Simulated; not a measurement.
# Quasi-harmonic thermodynamics of Ce (Fm-3m), part 2 of 5

Aim: the lattice, expansion, heat capacity and bulk modulus of Ce as it warms.

DFT PBEsol, scalar-relativistic, plane waves, PAW (the session's first sound run).

So far. Step 2 (A first coarse run): The start is under -8.9 GPa at this level and looks like a metal on this mesh.

**5. Relaxing to small residual forces and stress**

The thresholds are tightened for a last relaxation ahead of the phonons, and where mesh or smearing change with them the cell follows.

The input, input.yaml:

```yaml
crystal:
  lattice:
    - [0.0, 2.2909571151, 2.2909571151]
    - [2.2909571151, 0.0, 2.2909571151]
    - [2.2909571151, 2.2909571151, 0.0]
  atoms:
    - { symbol: Ce, position: [0.0, 0.0, 0.0] }
kpoints:
  mp_grid: { grid: [16, 16, 16] }
hamiltonian:
  xc: pbesol
scf:
  occupations: { method: methfessel_paxton, width: 0.2 }
  lower_state_search: "off"
output:
  forces: true
  stress: true
  eigenvalues: true
  write_density: true
  write_potential: true
  elf: true
  volumetric_format: npy
relax:
  adjacent_minimum: "off"
  f_tol: 0.001
  max_steps: 60
  cell: { stress_tol: 0.01 }
```

Run with:

```
dft run input.yaml --threads 8 --pin off --max-ram 16384MiB --backend cpu --events-out ev --progress --plain --runs-dir out
```

Numbers of over 12 decimals in the logs are rounded to 6 here.

The program printed:

```text
[...]
Crystal: 1 atoms, lattice volume = 24.048 Å³
Basis set: ecut = 420 eV, 459 PW (Γ), exchange–correlation on 48×48×48 points (8 copies of the dense FFT grid, shifted against one another)
Bands: 16, of which v1, the nominal top of the filled ones, is band 6 counted from 1 (5 counted from 0)
Symmetry: 48 space group operations
[...]
k-points: 145 of 4096
[...]
SCF iter   1: F=—  HF=-6488.866985 eV  |F-HF|=—  |Δ(HF+E_count)|=         —  Δρ=2.70e-1  dr2=1.14e1  ethr=3.10e-3  ⟨swp⟩=4.9  Hψ=12721  notcnv=0
[...]
SCF iter  11: F=-6484.845924 eV  HF=-6484.845924 eV  |F-HF|=1.56e-8  |Δ(HF+E_count)|=   4.71e-9  S|Δr|=    0.00e0  Δρ=9.18e-6  dr2=1.57e-8  ethr=1.39e-10  ⟨swp⟩=5.8  Hψ=10204  notcnv=0
SCF 1 converged in 11 iterations: F = -6484.845924 eV  dr2 = 1.57e-8
[...]
relax step   1: F+E_penalty+E_count = -6484.84592350 eV  Δ(F+E_penalty+E_count) = +0.000e0 eV  max|allowed force component| = 0.000e0 eV/Å  Δτ_max = 0.0000 Å  P = -0.098 GPa  Ω = 24.048 Å³  (11 SCF iters, dr2 threshold 1.00e-7 eV, accepted)
Crystal: 1 atoms, lattice volume = 23.998 Å³
[...]
SCF iter   4: F=-6484.845945 eV  HF=-6484.845945 eV  |F-HF|=1.77e-9  |Δ(HF+E_count)|=   6.67e-8  S|Δr|=    0.00e0  Δρ=3.71e-6  dr2=2.69e-9  ethr=2.01e-10  ⟨swp⟩=10.1  Hψ=14040  notcnv=0
SCF 2 converged in 4 iterations: F = -6484.845945 eV  dr2 = 2.69e-9
relax step   2: F+E_penalty+E_count = -6484.84594514 eV  Δ(F+E_penalty+E_count) = -2.163e-5 eV  max|allowed force component| = 0.000e0 eV/Å  Δτ_max = 0.0000 Å  P = +0.006 GPa  Ω = 23.998 Å³  energy of the carried Pulay correction = +7.407e-6 eV  (4 SCF iters, dr2 threshold 2.41e-8 eV, accepted)
[...]
SCF iter   4: F=-6484.845937 eV  HF=-6484.845937 eV  |F-HF|=9.09e-13  |Δ(HF+E_count)|=  3.64e-12  S|Δr|=    0.00e0  Δρ=5.74e-8  dr2=2.98e-13  ethr=1.00e-12  ⟨swp⟩=4.9  Hψ=8878  notcnv=0
SCF 3 converged in 4 iterations: F = -6484.845937 eV  dr2 = 2.98e-13
relax step   3: F+E_penalty+E_count = -6484.84593718 eV  Δ(F+E_penalty+E_count) = +7.960e-6 eV  max|allowed force component| = 0.000e0 eV/Å  Δτ_max = 0.0000 Å  P = +0.007 GPa  Ω = 23.998 Å³  stress off target by 6.75e-3 GPa  SCF on the basis re-selected at this cell (its energy is not comparable with the rows above)  (4 SCF iters)
[...]
SCF converged after 4 iterations
Stability not checked: this state was not tested for a lower state beside it, because cold or Methfessel-Paxton smearing, or corrected tetrahedra, fill the levels in a way that the test cannot read (fill_not_monotonic; see scf.lower_state_search)
Free energy (F): -6484.845937 eV
[...]
Internal energy: -6484.850439 eV  (E = F + TS)
E sigma→0 (E₀):  -6484.847063 eV
Entropy (-TS):   0.004502 eV (4.502 meV/atom)
Fermi energy:    18.123643 eV
[...]
--- Stress (GPa, compression-positive) ---
        0.006749      -0.000000      -0.000000
       -0.000000       0.006749      -0.000000
       -0.000000      -0.000000       0.006749
  P = ⅓ Tr σ = 0.0067 GPa (0.067 kbar)
--- Band table (eV; the first three rows and the last of 145) ---
  k-point 0: bands = [... 2 lower, 2.5462, 2.5462, 15.4808, 17.7871, 18.5073, 18.5073, 18.5073, 19.3955, ... 6 higher]
  k-point 1: bands = [... 2 lower, 2.5273, 2.5273, 15.6868, 17.7201, 18.4876, 18.5139, 18.5139, 19.2278, ... 6 higher]
  k-point 2: bands = [... 2 lower, 2.4741, 2.4741, 16.1837, 17.6106, 18.4310, 18.5341, 18.5341, 19.0237, ... 6 higher]
  k-point 144: bands = [... 2 lower, 0.0762, 1.0620, 16.7541, 18.0950, 18.0950, 18.2874, 18.8829, 18.8829, ... 6 higher]
--- Relaxed structure (2 steps of the walk, 2 accepted, 1 SCFs on fresh bases) ---
[...]
cell:  # Å, volume = 23.9983 Å³
    - [0, 2.289376, 2.289376]
    - [2.289376, 0, 2.289376]
    - [2.289376, 2.289376, 0]
  atoms:
    - { symbol: Ce, position: [0.0, 0.0, 0.0] }
```

It took 2.1 s on 8 threads of Arm Neoverse V2, shared host; peak memory 0.35 GiB; 12 s of CPU time.

Little changed from the start: no atom moved by 0.005 Å and no cell edge by 0.1 %.

Numbers from this step:

| Property | Result |
| --- | --- |
| pressure | 0.006749 GPa |
| volume per atom | 24.00 Å³/atom |

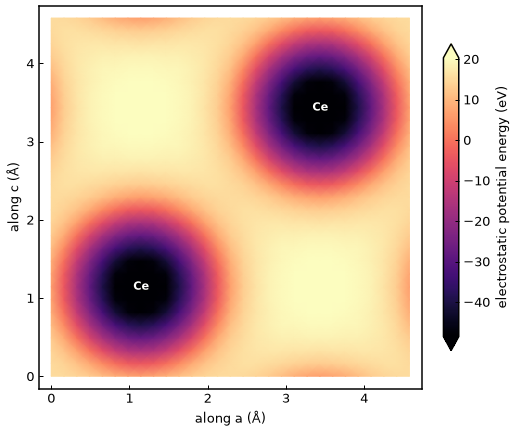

Electrostatic potential energy in the ac plane of the conventional cell at fractional y = 0.000, with atoms of Ce within 0.2 Å of it. With pseudopotentials it is smooth inside the atoms' cores, unlike the true potential. The map starts off the cell's origin, so that atoms lie inside it.

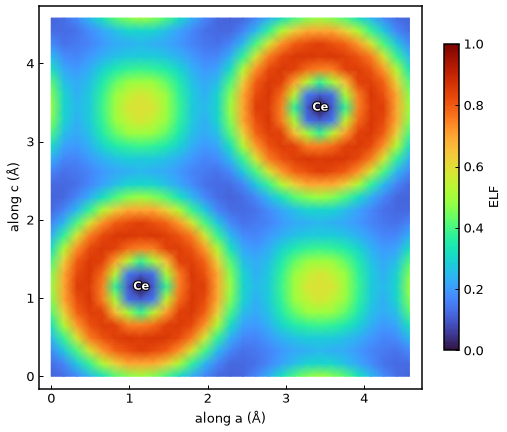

ELF in the ac plane of the conventional cell at fractional y = 0.000, with atoms of Ce within 0.2 Å of it. It is the smooth field of the valence electrons, not physical close to the nuclei. The map starts off the cell's origin, so that atoms lie inside it.

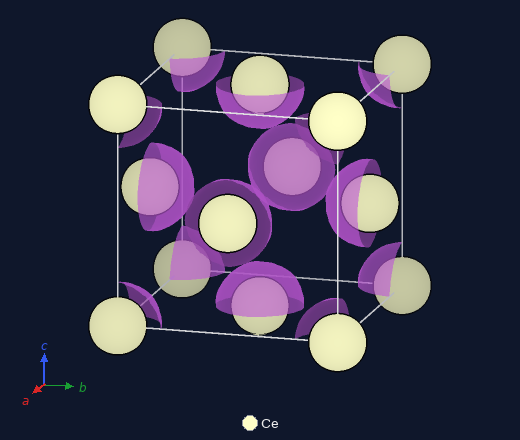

Surface of ELF = 0.79.

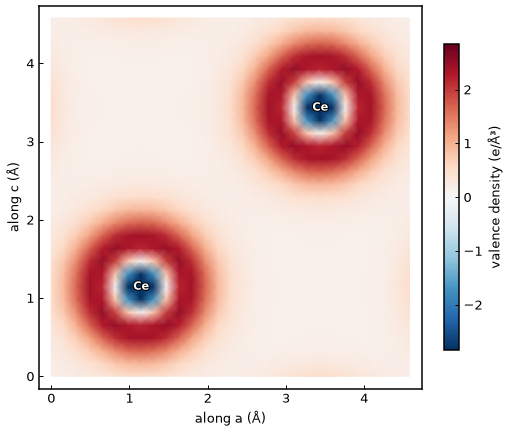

Valence density in the ac plane of the conventional cell at fractional y = 0.000, with atoms of Ce within 0.2 Å of it. It is the smooth field of the valence electrons, not physical close to the nuclei. The map starts off the cell's origin, so that atoms lie inside it.

The residual pressure is 0.0067 GPa, small enough for phonons.

**6. An input with a fault**

This input was changed on purpose, to see how the program answers.

The input, input.yaml:

```yaml
crystal:
  lattice:
    - [0.0, 2.2893756628, 2.2893756628]
    - [2.2893756628, 0.0, 2.2893756628]
    - [2.2893756628, 2.2893756628, 0.0]
  atoms:
    - { symbol: Ce, position: [0.0, 0.0, 0.0] }
kpoints:
  mp_grid: { grid: [17, 17, 17] }
hamiltonian:
  xc: pbesol
scf:
  occupations: { method: methfessel_paxton, width: 0.2 }
  lower_state_search: "off"
  max_iter: 50
output:
  eigenvalues: true
phonons:
  supercell: [2, 2, 2]
  thermal_expansion: {}
```

The program printed:

```text
Error: 3 input errors — fix all and re-run
  1. invalid value for `phonons.supercell`: axis 0: the count 2 must divide kpoints.mp_grid.grid dimension 17 — the displaced supercells solve the k-mesh folded onto them, whose points must be the deck's own; the next dimension that the batch's repeats divide is 18
  2. invalid value for `phonons.supercell`: axis 1: the count 2 must divide kpoints.mp_grid.grid dimension 17 — the displaced supercells solve the k-mesh folded onto them, whose points must be the deck's own; the next dimension that the batch's repeats divide is 18
  3. invalid value for `phonons.supercell`: axis 2: the count 2 must divide kpoints.mp_grid.grid dimension 17 — the displaced supercells solve the k-mesh folded onto them, whose points must be the deck's own; the next dimension that the batch's repeats divide is 18
```

Wall time 0.03 s (8 threads); peak memory 0.03 GiB.

The input was rejected at the start.

The program's message: “Error: 3 input errors — fix all and re-run
  1. invalid value for `phonons.supercell`: axis 0: the count 2 must divide kpoints.mp_grid.grid dimension 17 — the displaced supercells solve the k-mesh fol …”

The fault put into the input: a k mesh that the supercell doesn't divide.

(Part 2 of 5 ends here.)

[Logs are printed without paths, hosts, clocks, repeated set-up lines and the standing remarks that a program may print on its own settings, such as how far it seeks lower states.]

[Hosts, paths, dates, database ids (printed as entryN), source tags and the programs' standing remarks are cut or masked in the printed files.]

[A step with changed settings may run another functional than the one named; its input shows which.]

[Pressures of single members of a volume series are the stress at the run's cutoff; with an incomplete basis they can lie off −dE/dV of the same runs, and they are not shown converged.]
